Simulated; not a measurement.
## ESR parameters of Cs4FeO3

Aim: the g tensor that the resonance of Cs4FeO3 should show and the anisotropy of its spins, with the hyperfine coupling at the magnetic ion.

Calculated with an electronic-structure code; DFT, PBE+U, plane-wave PAW, PAW set soft_2, collinear spin, scalar-relativistic.

### Step 1. Starting point

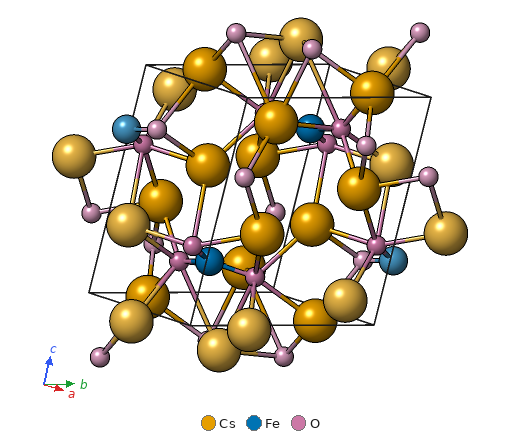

The starting structure, seen slightly off an axis (caesium orange, iron blue, oxygen pink). Some periodic images of atoms are drawn too.

The structure is a relaxed one from the Materials Project, so its cell can be off by a few per cent.

The 2 Fe moments of the cell that is run start parallel. In a paramagnet exchange averages the ions' tensors into one line, which the cell's tensor stands for; it tells nothing where the spins pair up instead.

### Step 2. Spin density and spin-orbit coupling

One collinear run gives the spin density, also at the nuclei; a second pass then couples the two spin channels by spin-orbit coupling for several directions of the moment, which gives orbital moments and direction energies. U = 4 eV on Fe is meant to offset the tendency of semilocal functionals to spread the spin.

input.yaml reads:

```yaml
crystal:
  lattice:
    - [7.0604966496, 0.0, 0.0]
    - [3.0961843617, 6.4104411566, 0.0]
    - [3.1738933705, 0.2575511993, 9.4776844108]
  atoms:
    - { symbol: Cs, position: [0.43915948, 0.21213531, 0.62167009] }
    - { symbol: Cs, position: [0.56084052, 0.78786469, 0.37832991] }
    - { symbol: Cs, position: [0.26970636, 0.64884719, 0.14743326] }
    - { symbol: Cs, position: [0.73029364, 0.35115281, 0.85256674] }
    - { symbol: Cs, position: [0.20569032, 0.2032839, 0.01025058] }
    - { symbol: Cs, position: [0.79430968, 0.7967161, 0.98974942] }
    - { symbol: Cs, position: [0.02172586, 0.25361697, 0.40417616] }
    - { symbol: Cs, position: [0.97827414, 0.74638303, 0.59582384] }
    - { symbol: Fe, position: [0.68553314, 0.20530796, 0.23611263], spin: 4.0 }
    - { symbol: Fe, position: [0.31446686, 0.79469204, 0.76388737], spin: 4.0 }
    - { symbol: O, position: [0.73523258, 0.44448309, 0.17429512] }
    - { symbol: O, position: [0.26476742, 0.55551691, 0.82570488] }
    - { symbol: O, position: [0.45250492, 0.17843976, 0.20387915] }
    - { symbol: O, position: [0.54749508, 0.82156024, 0.79612085] }
    - { symbol: O, position: [0.1331791, 0.01467395, 0.66969087] }
    - { symbol: O, position: [0.8668209, 0.98532605, 0.33030913] }
magnetization:
  spin_polarized: true
kpoints:
  mp_grid: { grid: [3, 3, 2] }
scf:
  lower_state_search: "off"
  occupations: { method: fermi_dirac, width: 0.01 }
hamiltonian:
  xc: pbe
  hubbard: [{ species: Fe, l: d, u_eff: 4 }]
output:
  efg:
    contact_densities: true
    quadrupole_moments_barn: { Cs: -0.00343, O: -0.02558 }
  forces: true
  eigenstates:
    nscf_kmesh: { grid: [3, 3, 2] }
    top_band: c185
    magnetocrystalline_anisotropy:
      directions: [[1, 0, 0], [0, 1, 0], [0, 0, 1], [1, 1, 0], [1, 0, 1], [0, 1, 1]]
# [... lines on directions and stored grids left out ...]
```

On the command line:

```bash
$ dft run input.yaml --threads 4 --pin off --max-ram 8192MiB --backend cpu --events-out ev --progress --plain --runs-dir out
```

Numbers of over 12 decimals in the logs are rounded to 6 here.

The log of the run:

```text
[...]
Cs: output.efg is read without spin–orbit coupling, which moves field gradients at and beside such atoms by some per cent and up to a factor of two; PAW files take it under magnetization.noncollinear and magnetization.spin_orbit
Engine: dft, aarch64-unknown-linux-gnu
Pseudopotentials: kind: paw
Pseudopotential: Cs, paw, valence charge 9, recommended cutoff 420 eV (normal), Cs.paw
Pseudopotential: Fe, paw, valence charge 16, recommended cutoff 420 eV (normal), Fe.paw
Pseudopotential: O, paw, valence charge 6, recommended cutoff 420 eV (normal), O.paw
Functional definition: PBE
  parameter kappa = 0.804
  parameter beta = 0.066725
  exchange = pbe_x(kappa = kappa, mu = beta*pi^2/3)
  correlation = pbe_c(beta = beta)
Crystal: 16 atoms, lattice volume = 428.969 Å³
Basis set: ecut = 420 eV, 8399 PW (Γ), exchange–correlation on 96×96×144 points (8 copies of the dense FFT grid, shifted against one another)
Bands: 90, of which v1, the nominal top of the filled ones, is band 70 counted from 1 (69 counted from 0)
Symmetry: 2 space group operations
Space group: P-1 (ITA 2), of the structure as read, at distance tolerance 7.5e-5 Å
Magnetic group: BNS 2.4 (UNI 4), of the structure as read, at distance tolerance 7.5e-5 Å
k-points: 10 of 18
Non-local potential: Cs, projectors of the file, l = 0: 3, l = 1: 2, l = 2: 2, l = 3: 2
Non-local potential: Fe, projectors of the file, l = 0: 3, l = 1: 2, l = 2: 3, l = 3: 1
Non-local potential: O, projectors of the file, l = 0: 2, l = 1: 2, l = 2: 1
PAW form: soft (Blöchl's): semilocal exchange-correlation on the pseudo side does not see the compensation charge
PAW one-centre angular grid: Cs, 194 points (default); XC on 64 Gauss nodes
PAW one-centre angular grid: Fe, 590 points (default); XC on 64 Gauss nodes
PAW one-centre angular grid: O, 110 points (default); XC on 64 Gauss nodes
Initial density: superposition of atomic densities (chi_scale 0.1, normalization cell, long waves kept (reshape's long-wave potential 0.14 eV rms))
Starting moments: Σ|m| = 8 μB on 2 of 16 sites
Initial wavefunctions: pseudopotential atomic-orbital guess
Functional: x = pbe(κ = 0.804, μ = 0.219515), c = pbe(β = 0.066725)
SCF iter   1: F=—  HF=-57739.477809 eV  |F-HF|=—  |Δ(HF+E_count)|=         —  Δρ=5.69e-2 (↑5.10e-2 ↓5.69e-2)  dr2=7.29e1  dr2_m=5.18e-1  M=8.239 μB ∫|m|=9.692 μB  β_m=0.30  ethr=3.10e-3  ⟨swp⟩=8.8  Hψ=8445  notcnv=0  defer=16
preconditioner: auto → Resta (q_TF=auto, 2.264 Å⁻¹)  ε∞=4.6  [insulator: Δε(μ)=0.024 eV  Ē_g=9.819 eV  σ=0.010 eV  W_gap=0.52  n_scr=88 (ndim 8)  ℏωp=18.6 eV  f_vac=0.000  D(μ)=3.42/eV (n_scr^D=16)  ε∞_Penn≈4.6]
spin=Collinear: Resta preconditioning applied to the charge; magnetization (m = ρ↑ − ρ↓) channel mixes plain (no charge-response kernel on spin).
SCF iter   2: F=—  HF=-57730.652790 eV  |F-HF|=—  |Δ(HF+E_count)|=    8.83e0  Δρ=1.84e-2 (↑1.84e-2 ↓1.84e-2)  dr2=2.63e0  dr2_m=4.28e-1  M=8.111 μB ∫|m|=8.810 μB  β_m=0.30  ethr=3.10e-3  ⟨swp⟩=4.7  Hψ=4178  notcnv=0  defer=229
SCF iter   3: F=—  HF=-57730.878127 eV  |F-HF|=—  |Δ(HF+E_count)|=   2.25e-1  Δρ=1.17e-2 (↑8.74e-3 ↓1.17e-2)  dr2=1.04e0  dr2_m=2.06e-1  M=8.030 μB ∫|m|=8.873 μB  β_m=0.30  ethr=1.88e-3  ⟨swp⟩=3.5  Hψ=3793  notcnv=0  defer=241
Mixer restart at iter 3: flushing history
spin-set hold released at iteration 3 (the charge has settled, or the pull on large starting moments outlasts its swing): the magnetisation degrees of freedom join the quasi-Newton model from the next iteration; the mixer history was flushed
SCF iter   4: F=—  HF=-57731.238068 eV  |F-HF|=—  |Δ(HF+E_count)|=   3.60e-1  Δρ=1.10e-2 (↑5.95e-3 ↓1.10e-2)  dr2=5.88e-1  dr2_m=1.44e-1  M=8.000 μB ∫|m|=8.724 μB  β_m=0.65  ethr=7.40e-4  ⟨swp⟩=2.4  Hψ=2181  notcnv=0  defer=241
SCF iter   5: F=—  HF=-57732.038739 eV  |F-HF|=—  |Δ(HF+E_count)|=   8.01e-1  Δρ=6.56e-3 (↑6.56e-3 ↓5.33e-3)  dr2=4.61e-1  dr2_m=2.24e-2  M=8.000 μB ∫|m|=8.562 μB  β_m=0.65  ethr=4.20e-4  ⟨swp⟩=4.5  Hψ=3810  notcnv=0  defer=246
SCF iter   6: F=—  HF=-57732.101753 eV  |F-HF|=—  |Δ(HF+E_count)|=   6.30e-2  Δρ=5.49e-3 (↑1.89e-3 ↓5.49e-3)  dr2=2.08e-1  dr2_m=1.52e-2  M=8.000 μB ∫|m|=8.398 μB  β_m=0.63  ethr=3.29e-4  ⟨swp⟩=4.0  Hψ=3824  notcnv=0  defer=245
SCF iter   7: F=—  HF=-57732.085251 eV  |F-HF|=—  |Δ(HF+E_count)|=   1.65e-2  Δρ=2.19e-3 (↑7.92e-4 ↓2.19e-3)  dr2=2.83e-2  dr2_m=4.61e-3  M=8.000 μB ∫|m|=8.386 μB  β_m=0.81  ethr=1.49e-4  ⟨swp⟩=3.1  Hψ=2512  notcnv=0  defer=247
SCF iter   8: F=—  HF=-57732.090830 eV  |F-HF|=—  |Δ(HF+E_count)|=   5.58e-3  Δρ=9.08e-4 (↑4.85e-4 ↓9.08e-4)  dr2=8.15e-3  dr2_m=5.69e-4  M=8.000 μB ∫|m|=8.358 μB  β_m=0.65  ethr=2.02e-5  ⟨swp⟩=3.9  Hψ=2930  notcnv=0  defer=246
SCF iter   9: F=—  HF=-57732.091040 eV  |F-HF|=—  |Δ(HF+E_count)|=   2.11e-4  Δρ=1.75e-4 (↑1.09e-4 ↓1.75e-4)  dr2=3.21e-4  dr2_m=5.23e-5  M=8.000 μB ∫|m|=8.345 μB  β_m=0.83  ethr=5.82e-6  ⟨swp⟩=3.7  Hψ=2564  notcnv=0  defer=246
SCF iter  10: F=—  HF=-57732.091306 eV  |F-HF|=—  |Δ(HF+E_count)|=   2.66e-4  Δρ=6.27e-5 (↑6.12e-5 ↓6.27e-5)  dr2=6.82e-5  dr2_m=7.64e-7  M=8.000 μB ∫|m|=8.340 μB  β_m=0.81  ethr=2.29e-7  ⟨swp⟩=2.0  Hψ=2878  notcnv=0  defer=246
SCF iter  11: F=—  HF=-57732.091620 eV  |F-HF|=—  |Δ(HF+E_count)|=   3.14e-4  Δρ=4.95e-5 (↑4.90e-5 ↓4.95e-5)  dr2=3.94e-5  dr2_m=4.80e-7  M=8.000 μB ∫|m|=8.340 μB  β_m=0.72  ethr=4.87e-8  ⟨swp⟩=2.0  Hψ=2857  notcnv=0  defer=246
SCF iter  12: F=—  HF=-57732.091621 eV  |F-HF|=—  |Δ(HF+E_count)|=   1.16e-6  Δρ=1.30e-5 (↑1.30e-5 ↓1.19e-5)  dr2=2.02e-6  dr2_m=2.24e-7  M=8.000 μB ∫|m|=8.340 μB  β_m=0.85  ethr=2.81e-8  ⟨swp⟩=2.0  Hψ=2252  notcnv=0  defer=246
SCF iter  13: F=—  HF=-57732.091623 eV  |F-HF|=—  |Δ(HF+E_count)|=   2.24e-6  Δρ=9.09e-6 (↑4.80e-6 ↓9.09e-6)  dr2=7.27e-7  dr2_m=4.04e-8  M=8.000 μB ∫|m|=8.340 μB  β_m=0.93  ethr=1.44e-9  ⟨swp⟩=2.5  Hψ=2770  notcnv=0  defer=246
SCF iter  14: F=—  HF=-57732.091624 eV  |F-HF|=—  |Δ(HF+E_count)|=   5.96e-7  Δρ=4.58e-6 (↑2.55e-6 ↓4.58e-6)  dr2=1.24e-7  dr2_m=1.51e-8  M=8.000 μB ∫|m|=8.340 μB  β_m=0.96  ethr=5.19e-10  ⟨swp⟩=2.5  Hψ=2891  notcnv=0  defer=246
SCF iter  15: F=—  HF=-57732.091624 eV  |F-HF|=—  |Δ(HF+E_count)|=   2.47e-7  Δρ=4.82e-6 (↑3.99e-6 ↓4.82e-6)  dr2=2.71e-7  dr2_m=7.46e-9  M=8.000 μB ∫|m|=8.340 μB  β_m=0.89  ethr=7.14e-11  ⟨swp⟩=19.0  Hψ=14518  notcnv=0
SCF iter  16: F=—  HF=-57732.091624 eV  |F-HF|=—  |Δ(HF+E_count)|=   7.15e-8  Δρ=5.02e-6 (↑4.01e-6 ↓5.02e-6)  dr2=2.91e-7  dr2_m=5.66e-9  M=8.000 μB ∫|m|=8.340 μB  β_m=0.74  ethr=8.89e-11  ⟨swp⟩=2.2  Hψ=2859  notcnv=0
SCF iter  17: F=—  HF=-57732.091624 eV  |F-HF|=—  |Δ(HF+E_count)|=   5.88e-8  Δρ=2.99e-6 (↑2.95e-6 ↓2.99e-6)  dr2=1.28e-7  dr2_m=2.14e-9  M=8.000 μB ∫|m|=8.340 μB  β_m=0.61  ethr=8.89e-11  ⟨swp⟩=2.0  Hψ=2734  notcnv=0
SCF iter  18: F=-57732.091624 eV  HF=-57732.091624 eV  |F-HF|=4.87e-9  |Δ(HF+E_count)|=   2.17e-8  Δρ=9.86e-7 (↑5.37e-7 ↓9.86e-7)  dr2=6.73e-9  dr2_m=1.15e-9  M=8.000 μB ∫|m|=8.340 μB  ethr=7.14e-11  ⟨swp⟩=8.3  Hψ=10021  notcnv=0
SCF 1 converged in 18 iterations: F = -57732.091624 eV  dr2 = 6.73e-9
  greatest PAW one-centre occupation: 1.003 electrons in one spin orbital (limit 2), on the Fe atom at site 9 (counted from 0), in its partial waves of l = 1
NSCF: frozen V_eff on 10 k-points
Magnetocrystalline anisotropy: 0 of 10 k-points coupled
Magnetocrystalline anisotropy: 10 of 10 k-points coupled
SCF converged after 18 iterations
Magnetization: 8.0000 μB (74.0000 up, 66.0000 down)
Absolute magnetization: 8.3404 μB (∫|ρ↑−ρ↓|, with the PAW one-centre terms)
Spin contamination: 0.0795 ħ² per cell (⟨S²⟩ above its minimum at these occupations)
Per-site moments (μB) at R_I (Å): [(-7.991487969312265e-5, 1.212441), (-7.991487969309682e-5, 1.212441), (0.00172468, 1.255726), (0.00172468, 1.255726), (0.00414467, 1.208235), (0.00414467, 1.208235), (0.00626632, 1.179375), (0.00626632, 1.179375), (3.100486, 0.765840), (3.100486, 0.765840), (0.098930, 0.765840), (0.098930, 0.765840), (0.097243, 0.769256), (0.097243, 0.769256), (0.095136, 0.774351), (0.095136, 0.774351)]
Free energy (F): -57732.091624 eV
Harris-Foulkes:  -57732.091624 eV  (|F-HF|=4.87e-9)
Internal energy: -57732.091624 eV  (E = F + TS)
E sigma→0 (E₀):  -57732.091624 eV
Fermi energy:    8.020291 eV
[...]
--- Forces (eV/Å), atoms counted from 1 ---
  atom   1  Cs    -0.03392861    -0.01117216     0.00755926
  atom   2  Cs     0.03392861     0.01117216    -0.00755926
  atom   3  Cs     0.00162963    -0.00852537     0.01804773
  atom   4  Cs    -0.00162963     0.00852537    -0.01804773
  atom   5  Cs     0.00350078     0.01490962     0.00935628
  atom   6  Cs    -0.00350078    -0.01490962    -0.00935628
  atom   7  Cs    -0.01116859    -0.03111781    -0.01940973
  atom   8  Cs     0.01116859     0.03111781     0.01940973
  atom   9  Fe     0.03695936    -0.08130252     0.01190715
  atom  10  Fe    -0.03695936     0.08130252    -0.01190715
  atom  11  O      0.37470752     0.70219394    -0.24060061
  atom  12  O     -0.37470752    -0.70219394     0.24060061
  atom  13  O     -0.81153104    -0.06480727    -0.10294875
  atom  14  O      0.81153104     0.06480727     0.10294875
  atom  15  O     -0.36307386     0.56100704    -0.38630168
  atom  16  O      0.36307386    -0.56100704     0.38630168
  max |Σ_I F_I| component: 0.00e0 eV/Å
--- PAW observables at the nuclei: V_zz in 10²¹ V/m², potentials from the cell's mean, atoms counted from 1 ---
[...]
atom   7  Cs V_zz =   +12.436556   η = 0.5354   by run symmetry: allowed   C_q = -1.0315 MHz
            electrostatic potential = -9375.443205 V   contact ρ = 1900613.126829 e/Å³   contact ρ_s (e/Å³): all electrons +0.718062, valence +0.698510
  atom   8  Cs V_zz =   +12.436556   η = 0.5354   by run symmetry: allowed   C_q = -1.0315 MHz
            electrostatic potential = -9375.443205 V   contact ρ = 1900613.126829 e/Å³   contact ρ_s (e/Å³): all electrons +0.718062, valence +0.698510
  atom   9  Fe V_zz =    +4.646251   η = 0.2492   by run symmetry: allowed
            electrostatic potential = -3204.620358 V   contact ρ = 100574.872260 e/Å³   contact ρ_s (e/Å³): all electrons -3.448569, valence +4.852292
  atom  10  Fe V_zz =    +4.646251   η = 0.2492   by run symmetry: allowed
            electrostatic potential = -3204.620358 V   contact ρ = 100574.872260 e/Å³   contact ρ_s (e/Å³): all electrons -3.448569, valence +4.852292
[...]
atom  15  O  V_zz =    -2.006499   η = 0.8215   by run symmetry: allowed   C_q = +1.2411 MHz
            electrostatic potential = -625.015505 V   contact ρ = 2158.366336 e/Å³   contact ρ_s (e/Å³): all electrons +0.270251, valence +0.426204
  atom  16  O  V_zz =    -2.006499   η = 0.8215   by run symmetry: allowed   C_q = +1.2411 MHz
            electrostatic potential = -625.015505 V   contact ρ = 2158.366336 e/Å³   contact ρ_s (e/Å³): all electrons +0.270251, valence +0.426204
--- Band table (eV; the first three rows and the last of 20) ---
[...]
Occupation matrices written to <dir>
```

Wall time 15 min (4 threads of Arm Neoverse N1, shared host); peak memory 3 GiB; 24 min of CPU time.

The cell carries 8.00 μB, S = 2 on each ion. Fe (atom 10) has 3 O at 1.86 to 1.88 Å round it and 3.10 μB in its sphere.

The spin-orbit pass, by direction of the magnetisation (its table summed over the atoms):

```
direction  energy (meV)  orbital moment (μB)  on atom 9 (μB)
  [1 0 0]        0.0000               0.1433          0.0711
  [0 1 0]        0.4778               0.1237          0.0611
  [0 0 1]        1.9032               0.0541          0.0249
  [1 1 0]        0.0274               0.1444          0.0717
  [1 0 1]        0.5391               0.1180          0.0580
  [0 1 1]        2.1488               0.0428          0.0188
```

With g(n) = 2.0023 + L(n)/S, L and S summed over the cell's ions (S = 4), fitted to a symmetric tensor, the principal values are:

| g | axis x | axis y | axis z |
| --- | --- | --- | --- |
| 2.0090 | -0.19 | 0.44 | 0.88 |
| 2.0388 | -0.55 | 0.69 | -0.46 |
| 2.0394 | 0.81 | 0.57 | -0.11 |

The direction energies per ion, fitted to a tensor and divided by S(S − 1/2), give D = +3.38 cm⁻¹ (+101 GHz), E = +0.0561 cm⁻¹ (+1.68 GHz).

Contact couplings, A_iso = (4μ₀/3h) μB g_N μN ρ_s(0)/2S, with the ion's S:

```
atom  nucleus  atoms with this value  A_iso (MHz)
   9     ⁵⁷Fe                      2        -18.5
   7    ¹³³Cs                      2         15.7
  15      ¹⁷O                      2         -6.1
  13      ¹⁷O                      2         -5.7
  11      ¹⁷O                      2         -5.2
   5    ¹³³Cs                      2          4.6
   1    ¹³³Cs                      2          1.1
   3    ¹³³Cs                      2         -0.3
```

The ion's own value rests on core polarisation and comes out too small in this program at this level.

### Step 3. The ladder

No level is known beforehand to be right for these quantities, so the functional, U and numerical settings are varied. All functionals run on PAW datasets made for PBE.

Times are on 4 threads of Arm Neoverse N1, shared host.

```
                                 run   mesh     time  moment (μB)      g₁      g₂      g₃  D (MHz)  A_iso ⁵⁷Fe (MHz)  A_iso ¹³³Cs (MHz)
                       PBE+U Fe 4 eV  3×3×2   15 min         4.00  2.0090  2.0388  2.0394    1.0e5             -18.5               15.7
                                 PBE  3×3×2   16 min         4.00  2.0101  2.0270  2.0276    67732             -18.2               17.9
                                 LDA  3×3×2  6.5 min         4.00  2.0106  2.0337  2.0346    85097             -18.5               19.7
                     PBE+U Fe 5.5 eV  3×3×2   15 min         4.00  2.0080  2.0427  2.0433    1.1e5             -18.0               14.9
PBE+U Fe 4 eV, 50 % more empty bands  3×3×2  7.4 min         4.00  2.0087  2.0386  2.0392    1.0e5             -18.5               15.7
```

### Step 4. What goes wrong with a bad setting

One setting is now spoilt on purpose, to see whether the program objects and how far the results move.

Changes to input.yaml since step 2:

```diff
@@ -42,2 +42,3 @@
       directions: [[1, 0, 0], [0, 1, 0], [0, 0, 1], [1, 1, 0], [1, 0, 1], [0, 1, 1]]
-# [... lines on directions and stored grids left out ...]
+basis:
+  ecutwfc: 200
```

The log of the run:

```text
Warning: basis.ecutwfc = 200 eV is below the records' recommended 420 eV, and the density's cutoff is lower with it unless basis.ecutrho_ratio is high enough to keep the records' density cutoff: compare with a run at a higher cutoff
[...]
Crystal: 16 atoms, lattice volume = 428.969 Å³
Basis set: ecut = 200 eV, 2759 PW (Γ), exchange–correlation on 72×72×96 points (8 copies of the dense FFT grid, shifted against one another)
Bands: 90, of which v1, the nominal top of the filled ones, is band 70 counted from 1 (69 counted from 0)
Symmetry: 2 space group operations
[...]
k-points: 10 of 18
[...]
Starting moments: Σ|m| = 8 μB on 2 of 16 sites
[...]
atom   4  Cs     0.00267987     0.00860314    -0.02593307
  atom   5  Cs     0.02993589     0.00354842    -0.01701728
  atom   6  Cs    -0.02993589    -0.00354842     0.01701728
  atom   7  Cs    -0.01475433    -0.02699067    -0.02822164
  atom   8  Cs     0.01475433     0.02699067     0.02822164
[...]
atom  13  O     -2.86532740    -0.27213472    -0.45465745
  atom  14  O      2.86532740     0.27213472     0.45465745
  atom  15  O     -1.30817563     2.02551479    -1.29480050
  atom  16  O      1.30817563    -2.02551479     1.29480050
  max |Σ_I F_I| component: 0.00e0 eV/Å
[...]
atom   8  Cs V_zz =   +12.504683   η = 0.5392   by run symmetry: allowed   C_q = -1.0371 MHz
[...]
atom   9  Fe V_zz =    +1.266347   η = 0.5739   by run symmetry: allowed
[...]
atom  10  Fe V_zz =    +1.266347   η = 0.5739   by run symmetry: allowed
[...]
--- Band table (eV; the first three rows and the last of 20) ---
[...]
Occupation matrices written to <dir>
[key lines of the parts left out:]
SCF converged after 17 iterations
Magnetization: 8.0000 μB (74.0000 up, 66.0000 down)
Free energy (F): -57662.722552 eV
Fermi energy:    7.979951 eV
```

It took 4.3 min on 4 threads; peak memory 1.4 GiB; 17 min of CPU time.

The run ends with a warning (cutoff below recommended, gradients without spin orbit), and it is unsound (the cutoff lies far under what the files want): g averages 2.0312 against 2.0291 and A_iso on Fe (atom 10) is -20.3 MHz against -18.5. The fix: keep the cutoff that the datasets recommend.

### Step 5. What came out

```yaml
spin: S = 2 on Fe, 3 O at 1.86 to 1.88 Å
g: 2.0090, 2.0388, 2.0394
d: +3.38 cm⁻¹ (+101 GHz)
e: +0.0561 cm⁻¹ (+1.68 GHz)
a_iso_on_fe_atom_9: -18.5 MHz (⁵⁷Fe)
a_iso_on_cs_atom_7: 15.7 MHz (¹³³Cs)
a_iso_on_o_atom_15: -6.1 MHz (¹⁷O)
a_iso_on_o_atom_13: -5.7 MHz (¹⁷O)
```

As a paramagnet of local spins, Cs4FeO3 has S = 2 on each ion and g = 2.0090, 2.0388, 2.0394, with D = +3.38 cm⁻¹ (+101 GHz) (PBE+U Fe 4 eV); the run puts the contact coupling on Fe at -18 MHz. The shift is positive: in a shell more than half full the orbital moment adds to the spin. D > 0: the spin prefers the plane across the main axis. The mean g shift is +0.019 at U = 0 eV, +0.027 at U = 4 eV and +0.029 at U = 5.5 eV. The run with 50 % more empty bands moves g by 0.0003. Over the levels the principal g values move by up to 0.0157. Over the levels whose D holds up it spans +2.26 cm⁻¹ (+67.7 GHz) to +3.79 cm⁻¹ (+114 GHz). Forces of up to 0.8 eV/Å remain on the given positions, so the site's shape, and with it g and the couplings, may be off. Orbital moments are counted in the atomic spheres alone. The contact coupling of a d ion comes from core polarisation, which the runs underestimate, at times by more than half, by the functional and perhaps by the program's treatment of the core; the orbital part of the hyperfine coupling isn't included. Contact couplings are scalar-relativistic, without spin-orbit terms, which matters on the heavy nuclei. The parallel pattern is a device, not a claim about the crystal's order. In it the couplings also hold the fields sent by neighbouring ions, which cancel in part in other patterns, so they aren't those of a dilute ion. In a concentrated magnet the direction energies also hold anisotropic exchange.

[Logs are printed without paths, hosts, clocks, repeated set-up lines and the standing remarks that a program may print on its own settings, such as how far it seeks lower states.]

[Hosts, paths, dates, database ids (printed as entryN), source tags and the programs' standing remarks are cut or masked in the printed files.]

[A later check with an all-electron program, on Mn²⁺ in one crystal, gave about the same coupling, so for Mn the shortfall against experiment is probably not the program's treatment of the core; other ions were not checked so.]
